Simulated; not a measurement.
# CH₂+ (doublet): one geometry, many settings at scale of all distances = 0.878

Aim: run CH₂+ (doublet) at one geometry under a spread of methods and options, and see what each costs and gives.

The runs use an electronic-structure code, Gaussian basis; the settings change from run to run.

12 further runs of the same task are left out: 9 that didn't finish, 3 set aside as unsound or not needed.

### 1 The geometry

The geometry derives from a PBE0/def2-TZVP stationary point (not a proven minimum). All distances are scaled together.

3 atoms, charge 1, spin multiplicity 2.

Atoms are counted from 1 here; the program's logs count them from 0.

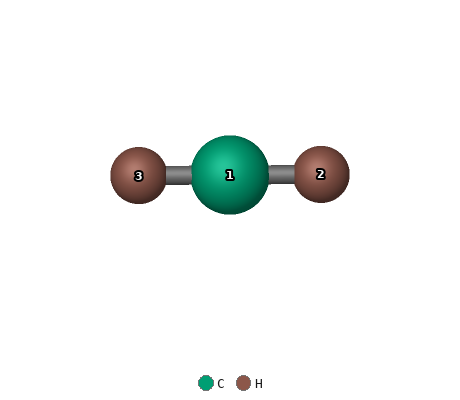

The geometry (carbon teal, hydrogen brown); atoms are numbered from 1 in the order of the file.

### 2 CASCI(1,5)/def2-SVP

File in.yaml:

```yaml
crystal:
  periodic: [false, false, false]
  atoms:
    - {symbol: C, position_ang: [0.000000, 0.000000, 0.000000]}
    - {symbol: H, position_ang: [0.000000, 0.000000, -0.960125]}
    - {symbol: H, position_ang: [0.000000, 0.000000, 0.960125]}
basis:
  gaussian: {orbitals: def2-SVP, fitting: {mean_field: def2-universal-jkfit}}
total_charge: 1
magnetization: {spin_polarized: false, initial_magnetization: 1}
correlation: {active_space: {window: {electrons: 1, orbitals: 5}, fixed_orbitals: true}}
scf: {lower_state_search: full}
```

Started as:

```console
dft run in.yaml --threads 1 --pin off --events-out ev --progress --plain --max-ram 2393MiB
```

The program printed:

```text
Functional definition: HF
  name "HF"
  cite "Fock, Z. Phys. 61, 126 (1930) doi:10.1007/BF01340294"
  parent pbe
  exchange = exact_x
  correlation = 0
111 factors; integrals over basis functions are off by at most 1.7e-1 eV
mean field evaluation 1: about -1047.2262 eV, gradient 9.1e0 eV
mean field evaluation 2: about -1047.4722 eV, gradient 1.7e0 eV
mean field evaluation 4: about -1047.4840 eV, gradient 1.8e-1 eV
mean field evaluation 8: about -1046.7083 eV, gradient 8.9e0 eV
mean field evaluation 16: about -1028.1530 eV, gradient 5.0e1 eV
mean field evaluation 32: about -1047.4706 eV, gradient 1.9e0 eV
mean field -1047.48416476 eV, -38.4943330447 hartree, gradient 1.2e-6 eV, S^2 0.750000; 5 other end points of the search recorded, 0 dependent functions left out
reference -1047.48416476 eV, -38.4943330447 hartree; 4, 3 occupied and 20, 21 virtual orbitals, 111 factors
state -1047.48416476 eV, -38.4943330447 hartree
Total energy: -1047.48416476 eV, -38.4943330447 hartree
```

It took 0.12 s on 1 thread of Arm Neoverse N1, shared host.

From the report: 1 determinant; active occupations 1.00, 0.00, 0.00, 0.00, 0.00. With so small a space the active step adds no correlation: the energy is the mean field's.

### 3 CCSD(T)/6-31G*

File in.yaml:

```yaml
crystal:
  periodic: [false, false, false]
  atoms:
    - {symbol: C, position_ang: [0.000000, 0.000000, 0.000000]}
    - {symbol: H, position_ang: [0.000000, 0.000000, -0.960125]}
    - {symbol: H, position_ang: [0.000000, 0.000000, 0.960125]}
basis:
  gaussian: {orbitals: "6-31G*"}
total_charge: 1
magnetization: {spin_polarized: true, initial_magnetization: 1}
hamiltonian: {xc: {name: r2SCAN}, pseudopotentials: {relativity: scalar}}
correlation: {method: ccsd_t, electrons: all}
scf: {lower_state_search: off}
```

Launched as before.

The program printed, cut to the lines that bear on the results:

```text
Functional definition: r2SCAN
  name "r2SCAN"
  cite "Furness, Kaplan, Ning, Perdew & Sun, J. Phys. Chem. Lett. 11, 8208 (2020) doi:10.1021/acs.jpclett.0c02405"
  cite "Furness, Kaplan, Ning, Perdew & Sun, J. Phys. Chem. Lett. 11, 9248 (2020) doi:10.1021/acs.jpclett.0c03077"
  parent r2scan
[...]
208 factors; integrals over basis functions are off by at most 6.6e-4 eV
[...]
mean field -1053.62904069 eV, -38.7201530701 hartree, gradient 3.7e-6 eV, S^2 0.755219; 0 other end points of the search recorded, 0 dependent functions left out
reference -1048.92222182 eV, -38.5471806667 hartree; 4, 3 occupied and 15, 16 virtual orbitals, 208 factors
second order -1.95999322 eV of doubles, -0.03595413 eV of singles
cycle   1  -2.33415077 eV  change   -3.4e-1 eV  update   3.3e-2
[...]
cycle   8  -2.45280939 eV  change    3.1e-6 eV  update   2.6e-6
perturbative correction -0.02692174 eV, -0.0009893557 hartree
Total energy: -1051.40195295 eV, -38.6383091049 hartree
Relativity: scalar
Checks for a lower state left out: stability, starts, cluster_reference, orbital_swaps, neighbouring_geometries, increment
```

Wall time 1.2 s (1 thread of Arm Neoverse N1, shared host).

From the report: ⟨S²⟩ of the determinant 0.755 (pure doublet: 0.75); correlation -2.4797 eV; T1 0.005; largest double amplitude 0.06. The orbitals are Kohn-Sham ones, so correlation energy and T1 don't compare with those on Hartree-Fock orbitals.

### 4 CCSD/def2-SVPD

File in.yaml:

```yaml
crystal:
  periodic: [false, false, false]
  atoms:
    - {symbol: C, position_ang: [0.000000, 0.000000, 0.000000]}
    - {symbol: H, position_ang: [0.000000, 0.000000, -0.960125]}
    - {symbol: H, position_ang: [0.000000, 0.000000, 0.960125]}
basis:
  gaussian: {orbitals: def2-SVPD}
total_charge: 1
magnetization: {spin_polarized: false, initial_magnetization: 1}
hamiltonian: {xc: {name: r2SCAN}}
correlation: {method: ccsd, electrons: outside_noble_gas}
scf: {lower_state_search: full}
```

The command is unchanged.

The program printed, cut to the lines that bear on the results:

```text
Functional definition: r2SCAN
  name "r2SCAN"
  cite "Furness, Kaplan, Ning, Perdew & Sun, J. Phys. Chem. Lett. 11, 8208 (2020) doi:10.1021/acs.jpclett.0c02405"
  cite "Furness, Kaplan, Ning, Perdew & Sun, J. Phys. Chem. Lett. 11, 9248 (2020) doi:10.1021/acs.jpclett.0c03077"
  parent r2scan
[...]
364 factors; integrals over basis functions are off by at most 5.2e-4 eV
[...]
mean field -1052.26358106 eV, -38.6699733540 hartree, gradient 2.8e-6 eV, S^2 0.750000; 5 other end points of the search recorded, 0 dependent functions left out
1 core orbitals not correlated: weight in the atoms' cores, before any rotation towards them, 1.000 or more for the frozen orbitals, at most 0.000 for the correlated occupied ones
reference -1047.48760691 eV, -38.4944595412 hartree; 3, 2 occupied and 32, 33 virtual orbitals, 364 factors
second order -2.15892716 eV of doubles, -0.09924249 eV of singles
cycle   1  -2.65242290 eV  change   -3.9e-1 eV  update   3.5e-2
[...]
cycle   8  -2.77827496 eV  change    2.2e-6 eV  update   2.5e-6
Total energy: -1050.26588187 eV, -38.5965592629 hartree
```

Run time: 3.5 s. Hardware: 1 thread of Arm Neoverse N1, shared host.

From the report: correlation -2.7783 eV; T1 0.016; largest double amplitude 0.06. The orbitals are Kohn-Sham ones, so correlation energy and T1 don't compare with those on Hartree-Fock orbitals.

### 5 CCSDT(Q) on ROHF/6-31G*

File in.yaml:

```yaml
crystal:
  periodic: [false, false, false]
  atoms:
    - {symbol: C, position_ang: [0.000000, 0.000000, 0.000000]}
    - {symbol: H, position_ang: [0.000000, 0.000000, -0.960125]}
    - {symbol: H, position_ang: [0.000000, 0.000000, 0.960125]}
basis:
  gaussian: {orbitals: "6-31G*"}
total_charge: 1
magnetization: {spin_polarized: false, initial_magnetization: 1}
correlation: {method: ccsdt_q, electrons: outside_noble_gas}
scf: {lower_state_search: light}
```

Launched as before.

The program printed, cut to the lines that bear on the results:

```text
Functional definition: HF
  name "HF"
  cite "Fock, Z. Phys. 61, 126 (1930) doi:10.1007/BF01340294"
  parent pbe
[...]
325 factors; integrals over basis functions are off by at most 1.7e-7 eV
[...]
mean field -1048.45778933 eV, -38.5301130875 hartree, gradient 2.3e-6 eV, S^2 0.750000; 2 other end points of the search recorded, 0 dependent functions left out
1 core orbitals not correlated: weight in the atoms' cores, before any rotation towards them, 1.000 or more for the frozen orbitals, at most 0.000 for the correlated occupied ones
reference -1048.45778933 eV, -38.5301130875 hartree; 3, 2 occupied and 15, 16 virtual orbitals, 325 factors
second order -1.86525326 eV of doubles, -0.07494276 eV of singles
cycle   1  -2.30107748 eV  change   -3.6e-1 eV  update   3.5e-2
[...]
cycle  11  -2.45466526 eV  change   -4.5e-8 eV  update   8.9e-8
perturbative correction -0.00047189 eV, -0.0000173416 hartree
Total energy: -1050.91292647 eV, -38.6203377135 hartree
```

Wall time 2 s (1 thread of Arm Neoverse N1, shared host).

From the report: correlation -2.4551 eV; T1 0.015; largest double amplitude 0.07.

### 6 All runs side by side

| level | correlated | functions | energy (eV) | time |
| --- | --- | --- | --- | --- |
| CASCI(1,5)/def2-SVP |  | 24 | -1047.4842 | 0.12 s |
| CCSD(T)/6-31G* (on r2SCAN orbitals, relativity set) | all | 19 | -1051.4020 | 1.2 s |
| CCSD/def2-SVPD (on r2SCAN orbitals) | outside noble gas | 36 | -1050.2659 | 3.5 s |
| CCSDT(Q) on ROHF/6-31G* | outside noble gas | 19 | -1050.9129 | 2 s |

### 7 Results

| quantity | value |
| --- | --- |
| runs | 4 |
| quickest | CASCI(1,5)/def2-SVP, 0.12 s |
| slowest | CCSD/def2-SVPD (on r2SCAN orbitals), 3.5 s |

**Reading.** Total energies in different bases, with other cores or another treatment of relativity can't be set against each other. CCSD/def2-SVPD (on r2SCAN orbitals) took 29 times as long as CASCI(1,5)/def2-SVP; the jobs differ in more than the method.
